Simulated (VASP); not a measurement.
# A VASP study of InSe (AM05): structure first, properties next, part 3 of 9

Aim: relax InSe, then compute properties on the relaxed cell. The start is a computed cell from the Materials Project.

VASP 6.6.1, plane waves and PAW; the level of theory is named at each step.

So far. Step 3 (Second relaxation): It ends with a largest force of 0.010 eV/Å and a pressure of -0.01 GPa. The volume moved by only 0.08 %, so the volume is settled. Step 4 (Single point with fields (AM05)): In this run the pressure is 0.00 GPa, small enough to go on.

## (5) Band structure (AM05)

Level of this step: AM05; plane waves and PAW (In_d, Se) (VASP).

The mesh alone shows little of the dispersion and can miss band extrema, so KPOINTS_OPT adds a path through the symmetry points after the self-consistent cycle.

The input, INCAR:

```
SYSTEM = InSe
PREC = Accurate
ENCUT = 400
EDIFF = 1E-06
NELM = 100
ISMEAR = 0
SIGMA = 0.05
LREAL = .FALSE.
ALGO = Normal
GGA = AM
NBANDS = 59
LORBIT = 11
LWAVE = .FALSE.
LCHARG = .FALSE.
KPAR = 4
```

The input, POSCAR:

```
InSe
1.0
    4.0216397993      0.0000000000      0.0000000000
   -2.0108198997      3.4828422311      0.0000000000
    0.0000000000      0.0000000000     18.9807636430
In Se
4 4
Direct
    0.0000000000      0.0000000000      0.5732770404
    0.0000000000      0.0000000000      0.4267229596
    0.3333333300      0.6666666700      0.9266888843
    0.3333333300      0.6666666700      0.0733111157
    0.6666666700      0.3333333300      0.8596825362
    0.6666666700      0.3333333300      0.1403174638
    0.3333333300      0.6666666700      0.6402509631
    0.3333333300      0.6666666700      0.3597490369
```

The input, KPOINTS:

```
Automatic mesh
0
Gamma
7 7 2
0 0 0
```

The input, KPOINTS_OPT:

```
Line mode
12
Line-mode
Reciprocal
  0.00000000   0.00000000   0.00000000 GAMMA
  0.50000000   0.00000000   0.00000000 M

  0.50000000   0.00000000   0.00000000 M
  0.33333333   0.33333333   0.00000000 K

  0.33333333   0.33333333   0.00000000 K
  0.00000000   0.00000000   0.00000000 GAMMA

  0.00000000   0.00000000   0.00000000 GAMMA
  0.00000000   0.00000000   0.50000000 A

  0.00000000   0.00000000   0.50000000 A
  0.50000000   0.00000000   0.50000000 L

  0.50000000   0.00000000   0.50000000 L
  0.33333333   0.33333333   0.50000000 H

  0.33333333   0.33333333   0.50000000 H
  0.00000000   0.00000000   0.50000000 A

  0.50000000   0.00000000   0.50000000 L
  0.50000000   0.00000000   0.00000000 M

  0.33333333   0.33333333   0.00000000 K
  0.33333333   0.33333333   0.50000000 H
```

PAW data sets: In_d and Se (PBE family, release 64).

The run is started by

```sh
> mpirun -np 4 vasp_std
```

Log:

```text
[... set-up lines as in an earlier step ...]
 entering main loop
       N       E                     dE             d eps       ncg     rms          rms(c)
DAV:   1     0.697604540454E+03    0.69760E+03   -0.28211E+04  1888   0.115E+03
DAV:   2     0.778853086271E+02   -0.61972E+03   -0.58699E+03  1896   0.330E+02
DAV:   3    -0.232701656531E+02   -0.10116E+03   -0.98009E+02  2236   0.151E+02
DAV:   4    -0.299028274329E+02   -0.66327E+01   -0.65732E+01  2296   0.399E+01
DAV:   5    -0.301488346975E+02   -0.24601E+00   -0.24586E+00  2424   0.765E+00    0.957E+00
DAV:   6    -0.292578699168E+02    0.89096E+00   -0.93191E-01  2560   0.134E+01    0.565E+00
DAV:   7    -0.292187669021E+02    0.39103E-01   -0.85919E-01  2704   0.473E+00    0.130E+00
DAV:   8    -0.292117390364E+02    0.70279E-02   -0.88902E-02  2720   0.266E+00    0.101E+00
DAV:   9    -0.292148646525E+02   -0.31256E-02   -0.16033E-02  2128   0.436E-01    0.465E-01
DAV:  10    -0.292161258649E+02   -0.12612E-02   -0.18499E-03  2488   0.305E-01    0.148E-01
DAV:  11    -0.292166505115E+02   -0.52465E-03   -0.99473E-04  2200   0.189E-01    0.313E-02
DAV:  12    -0.292167269684E+02   -0.76457E-04   -0.19238E-04  2560   0.841E-02    0.385E-02
DAV:  13    -0.292167446666E+02   -0.17698E-04   -0.33604E-05  2304   0.340E-02    0.817E-03
DAV:  14    -0.292167464676E+02   -0.18010E-05   -0.27695E-06  2104   0.972E-03    0.486E-03
DAV:  15    -0.292167471858E+02   -0.71822E-06   -0.14971E-06  1576   0.831E-03
   1 F= -.29216747E+02 E0= -.29216747E+02  d E =-.734418E-13
 Start KPOINTS_OPT (optional k-point list driver)
k-point batch [1-16\108]
       N       E                     dE             ncg
DAV:   1     0.299193088658E+04   -0.15910E+05     1888
DAV:   2    -0.690411273418E+04   -0.98960E+04     1888
DAV:   3    -0.855909989300E+04   -0.16550E+04     2249
DAV:   4    -0.866687125851E+04   -0.10777E+03     2256
DAV:   5    -0.867067632443E+04   -0.38051E+01     2504
DAV:   6    -0.867084816460E+04   -0.17184E+00     2936
DAV:   7    -0.867085179034E+04   -0.36257E-02     2856
DAV:   8    -0.867085188987E+04   -0.99529E-04     2944
DAV:   9    -0.867085189267E+04   -0.28022E-05     1840
DAV:  10    -0.867085189301E+04   -0.33558E-06     1416
[...]
k-point batch [97-108\108]
       N       E                     dE             ncg
DAV:   1     0.977099689673E+04   -0.24468E+05     1424
DAV:   2     0.247309271022E+04   -0.72979E+04     1424
DAV:   3     0.132427921202E+04   -0.11488E+04     1634
DAV:   4     0.125417007439E+04   -0.70109E+02     1856
DAV:   5     0.125148313559E+04   -0.26869E+01     1888
DAV:   6     0.125135555756E+04   -0.12758E+00     2296
DAV:   7     0.125135373644E+04   -0.18211E-02     2184
DAV:   8     0.125135368037E+04   -0.56071E-04     2208
DAV:   9     0.125135367887E+04   -0.14971E-05     1304
DAV:  10     0.125135367858E+04   -0.29658E-06     1224
```

Run time: 2.2 min. Hardware: 4 MPI ranks of Intel Xeon 6975P-C (Granite Rapids), shared host; peak memory 1.9 GiB; 8.9 min of CPU time.

OUTCAR, selected parts (step 5):

```text
   k-points           NKPTS =     16   k-points in BZ     NKDIM =     16   number of bands    NBANDS=     59

   NELECT =      76.0000    total number of electrons

 E-fermi :   2.6895

 k-point     1 :       0.0000    0.0000    0.0000
  band No.  band energies     occupation
    ...
     34       1.7232      2.00000
     35       1.7428      2.00000
     36       1.7428      2.00000
     37       1.8377      2.00000
     38       2.4543      2.00000
     39       3.5267      0.00000
     40       4.0695      0.00000
     41       4.9251      0.00000
     42       4.9740      0.00000
     43       7.1849      0.00000
    ...

  Total       -0.0016683     -0.0016683      0.0279422      0.0000000     -0.0000000     -0.0000000
  in kB       -0.0100540     -0.0100540      0.1683915      0.0000000     -0.0000000     -0.0000000
  external PRESSURE =       0.0494279 kB  Pullay stress =       0.0000000 kB

 POSITION                                       TOTAL-FORCE (eV/Angst)
 -----------------------------------------------------------------------------------
      0.00000      0.00000     10.88124        -0.000000      0.000000     -0.001063
      0.00000      0.00000      8.09953        -0.000000      0.000000      0.001063
     -0.00000      2.32189     17.58926         0.000000     -0.000000      0.003248
     -0.00000      2.32189      1.39150         0.000000     -0.000000     -0.003248
      2.01082      1.16095     16.31743        -0.000000      0.000000      0.009765
      2.01082      1.16095      2.66333        -0.000000      0.000000     -0.009765
     -0.00000      2.32189     12.15245         0.000000      0.000000     -0.005100
     -0.00000      2.32189      6.82831         0.000000      0.000000      0.005100
 -----------------------------------------------------------------------------------
    total drift:                                0.000017     -0.000010      0.000000

  FREE ENERGIE OF THE ION-ELECTRON SYSTEM (eV)
  ---------------------------------------------------
  free  energy   TOTEN  =       -29.2167471858 eV

  energy  without entropy=      -29.2167471858  energy(sigma->0) =      -29.21674719

[... 8 parts as in an earlier step ...]

[... 8 further parts left out ...]
```

Spin-orbit coupling is off here; with elements this heavy it splits and shifts levels by tenths of an eV or more.

Numbers from this step:

| Quantity | Value |
| --- | --- |
| SCF cycles | 15 |
| bands | 59 |
| Fermi energy | 2.689 eV |
| pressure | 0.004943 GPa |
| least gap on mesh and path | 1.070 eV |
| least direct gap on mesh and path | 1.072 eV |
| valence top at k | 0.03030, 0.03030, 0 |

Electronic bands along the path, in eV, zero at the valence-band top; v1 is the highest filled band, c1 the lowest empty one:

| point | v4 | v3 | v2 | v1 | c1 | c2 | c3 | c4 |
| --- | --- | --- | --- | --- | --- | --- | --- | --- |
| Γ | -0.71 | -0.71 | -0.62 | 0.00 | 1.07 | 1.61 | 2.47 | 2.52 |
| M | -1.70 | -1.66 | -1.25 | -1.18 | 1.97 | 1.98 | 2.11 | 2.11 |
| K | -1.58 | -1.57 | -1.37 | -1.36 | 2.32 | 2.33 | 2.88 | 2.88 |
| Γ | -0.71 | -0.71 | -0.62 | 0.00 | 1.07 | 1.61 | 2.47 | 2.52 |
| A | -0.72 | -0.72 | -0.35 | -0.34 | 1.37 | 1.38 | 2.49 | 2.50 |
| L | -1.68 | -1.68 | -1.21 | -1.20 | 1.91 | 1.96 | 2.11 | 2.19 |
| H | -1.61 | -1.58 | -1.37 | -1.34 | 2.32 | 2.33 | 2.87 | 2.90 |
| A | -0.72 | -0.72 | -0.35 | -0.34 | 1.37 | 1.38 | 2.49 | 2.50 |
| jump to L | -1.68 | -1.68 | -1.21 | -1.20 | 1.91 | 1.96 | 2.11 | 2.19 |
| M | -1.70 | -1.66 | -1.25 | -1.18 | 1.97 | 1.98 | 2.11 | 2.11 |
| jump to K | -1.58 | -1.57 | -1.37 | -1.36 | 2.32 | 2.33 | 2.88 | 2.88 |
| H | -1.61 | -1.58 | -1.37 | -1.34 | 2.32 | 2.33 | 2.87 | 2.90 |

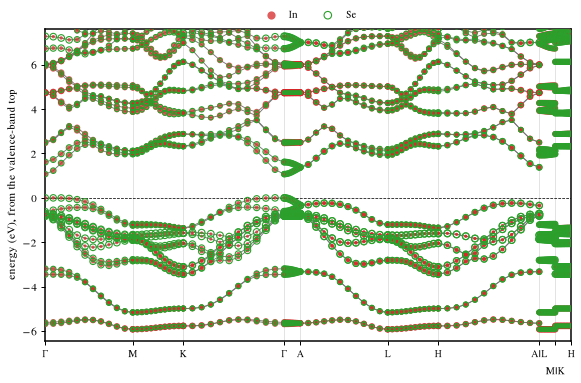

Electronic bands along the path; dots are coloured as in the legend, and their area grows with the weight.

The path finds the gap of the mesh within 0.02 eV, so the mesh comes close to both band edges.

## (6) Density of states (AM05)

Here the states are counted by energy and projected on the atoms. The mesh is finer than in the run before.

Edit INCAR of step 5 so:

```diff
@@ -5,3 +5,3 @@
 NELM = 100
-ISMEAR = 0
+ISMEAR = -5
 SIGMA = 0.05
@@ -15 +15,2 @@
 KPAR = 4
+NEDOS = 2001
```

POSCAR is that of step 5.

The input, KPOINTS:

```
Automatic mesh
0
Gamma
10 10 2
0 0 0
```

The run is started by

```sh
> mpirun -np 4 vasp_std
```

Log:

```text
[... set-up lines as in an earlier step ...]
 entering main loop
       N       E                     dE             d eps       ncg     rms          rms(c)
DAV:   1     0.701823749189E+03    0.70182E+03   -0.28205E+04  3312   0.115E+03
DAV:   2     0.788548462328E+02   -0.62297E+03   -0.58933E+03  3320   0.332E+02
DAV:   3    -0.232333696888E+02   -0.10209E+03   -0.98849E+02  3931   0.151E+02
DAV:   4    -0.299099656950E+02   -0.66766E+01   -0.66187E+01  4080   0.401E+01
DAV:   5    -0.301513732646E+02   -0.24141E+00   -0.24127E+00  4208   0.766E+00    0.952E+00
DAV:   6    -0.292625101808E+02    0.88886E+00   -0.92930E-01  4456   0.134E+01    0.562E+00
DAV:   7    -0.292232396319E+02    0.39271E-01   -0.86007E-01  4712   0.475E+00    0.128E+00
DAV:   8    -0.292160553272E+02    0.71843E-02   -0.88719E-02  4784   0.267E+00    0.980E-01
DAV:   9    -0.292191923269E+02   -0.31370E-02   -0.15963E-02  3736   0.440E-01    0.429E-01
DAV:  10    -0.292203942540E+02   -0.12019E-02   -0.17696E-03  4528   0.305E-01    0.148E-01
DAV:  11    -0.292209280519E+02   -0.53380E-03   -0.10112E-03  3848   0.194E-01    0.307E-02
DAV:  12    -0.292209925328E+02   -0.64481E-04   -0.17997E-04  4432   0.896E-02    0.377E-02
DAV:  13    -0.292210107509E+02   -0.18218E-04   -0.35041E-05  3984   0.334E-02    0.109E-02
DAV:  14    -0.292210126973E+02   -0.19464E-05   -0.36523E-06  3352   0.139E-02    0.426E-03
DAV:  15    -0.292210132634E+02   -0.56610E-06   -0.14251E-06  2848   0.812E-03
   1 F= -.29221013E+02 E0= -.29221013E+02  d E =0.000000E+00
```

Elapsed: 51 s, on 4 MPI ranks; peak memory 1.8 GiB.

From OUTCAR (step 6):

```text
   k-points           NKPTS =     28   k-points in BZ     NKDIM =     28   number of bands    NBANDS=     59

   NELECT =      76.0000    total number of electrons

 E-fermi :   2.4537

 k-point     1 :       0.0000    0.0000    0.0000
  band No.  band energies     occupation
    ...
     34       1.7220      2.00000
     35       1.7416      2.00000
     36       1.7416      2.00000
     37       1.8371      2.00000
     38       2.4537      2.00000
     39       3.5262      0.00000
     40       4.0690      0.00000
     41       4.9246      0.00000
     42       4.9736      0.00000
     43       7.1847      0.00000
    ...

  Total       -0.0224293     -0.0224293      0.0290640      0.0000000     -0.0000000     -0.0000000
  in kB       -0.1351684     -0.1351684      0.1751518      0.0000000     -0.0000000     -0.0000000
  external PRESSURE =      -0.0317283 kB  Pullay stress =       0.0000000 kB

 POSITION                                       TOTAL-FORCE (eV/Angst)
 -----------------------------------------------------------------------------------
      0.00000      0.00000     10.88124        -0.000000      0.000000     -0.001321
      0.00000      0.00000      8.09953        -0.000000      0.000000      0.001321
     -0.00000      2.32189     17.58926         0.000000      0.000000      0.003520
     -0.00000      2.32189      1.39150         0.000000      0.000000     -0.003520
      2.01082      1.16095     16.31743        -0.000000      0.000000      0.009508
      2.01082      1.16095      2.66333        -0.000000      0.000000     -0.009508
     -0.00000      2.32189     12.15245         0.000000     -0.000000     -0.004839
     -0.00000      2.32189      6.82831         0.000000     -0.000000      0.004839
 -----------------------------------------------------------------------------------
    total drift:                                0.000017     -0.000010      0.000000

  FREE ENERGIE OF THE ION-ELECTRON SYSTEM (eV)
  ---------------------------------------------------
  free  energy   TOTEN  =       -29.2210132634 eV

  energy  without entropy=      -29.2210132634  energy(sigma->0) =      -29.22101326

[... 6 parts as in an earlier step ...]

[... 10 further parts left out ...]
```

Numbers from this step:

```yaml
irreducible_k_points: 28
fermi_energy: 2.454 eV
pressure: -0.003173 GPa
valence_top_at_k: 0, 0, 0
```

The density of states has structure finer than the step of the table below, so its rows give means over 1 eV, whole bins alone (the curve runs from -12.0 to 4.23 eV). Peaks (eV: height): total -11.6: 14.6, -5.5: 15.1, -2.9: 13.7, -1.7: 18.6; Se p -2.9: 4.14, -2.0: 4.69, -1.7: 8.45, -1.2: 3.16; In p -2.9: 1.96, -2.1: 1.11, -1.7: 1.51, -1.2: 1.35; In s -5.8: 5.27, -5.5: 5.86, -5.0: 2.27, 2.8: 2.43; In d -11.6: 2.38, -1.7: 0.351, 2.5: 0.347.

States under -12.0 eV and over 4.2 eV are left out. Density of states against energy, zero at the valence-band top; means over each step; values in states/eV/cell:

```csv
energy (eV),total,Se p,In p,In s,In d,Se s
-11,0.172,1.8e-4,0.00298,5.0e-4,0.0295,0.105
-10,0,0,0,0,0,0
-9,0,0,0,0,0,0
-8,0,0,0,0,0,0
-7,0,0,0,0,0,0
-6,3.51,0.426,0.0538,1.46,0.0244,0.146
-5,2.84,0.597,0.112,0.843,0.0179,0.0729
-4,1.34,0.317,0.0324,0.381,0.0169,0.0836
-3,4.27,1.35,0.539,0.161,0.0479,0.0508
-2,9.54,4.02,0.904,0.0972,0.173,0.0556
-1,5.22,2.05,0.713,0.175,0.107,0.0117
0,1.35,0.518,0.184,0.0453,0.0252,0.00227
1,0.0190,0.00434,2.2e-4,0.00440,2.4e-5,0.00191
2,3.56,0.730,0.218,0.601,0.0930,0.100
3,4.43,0.867,0.389,0.864,0.0916,0.0969
```

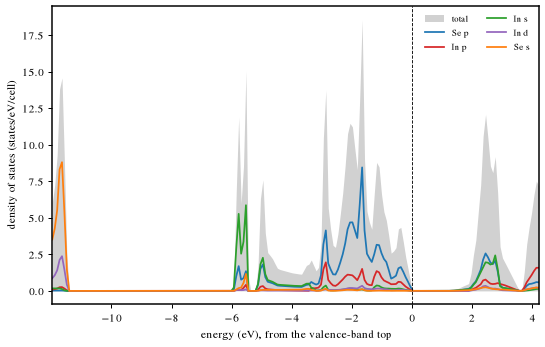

Density of states against energy.

The gap on this mesh is 1.07 eV. In the top eV of the valence band the largest shares in the PAW spheres are Se p 38 % and In p 14 %; in the lowest eV of the conduction band, Se p 22 %, In s 19 % and Se s 6 %. The rest lies in smaller channels or between the spheres.

(Part 3 of 9 ends here.)

[Lines on the potential files, build, host, timing and source positions are cut from VASP's logs without a mark.]

[Logs are printed without paths, hosts, clocks, repeated set-up lines and the standing remarks that a program may print on its own settings, such as how far it seeks lower states.]

[Hosts, paths, dates, database ids (printed as entryN), source tags and the programs' standing remarks are cut or masked in the printed files.]

[A measured line is paired with the nearest computed mode of its activity, which favours agreement.]

[In band tables of VASP the shares of atoms and orbitals are scaled to a sum of 1 inside the atoms' spheres.]
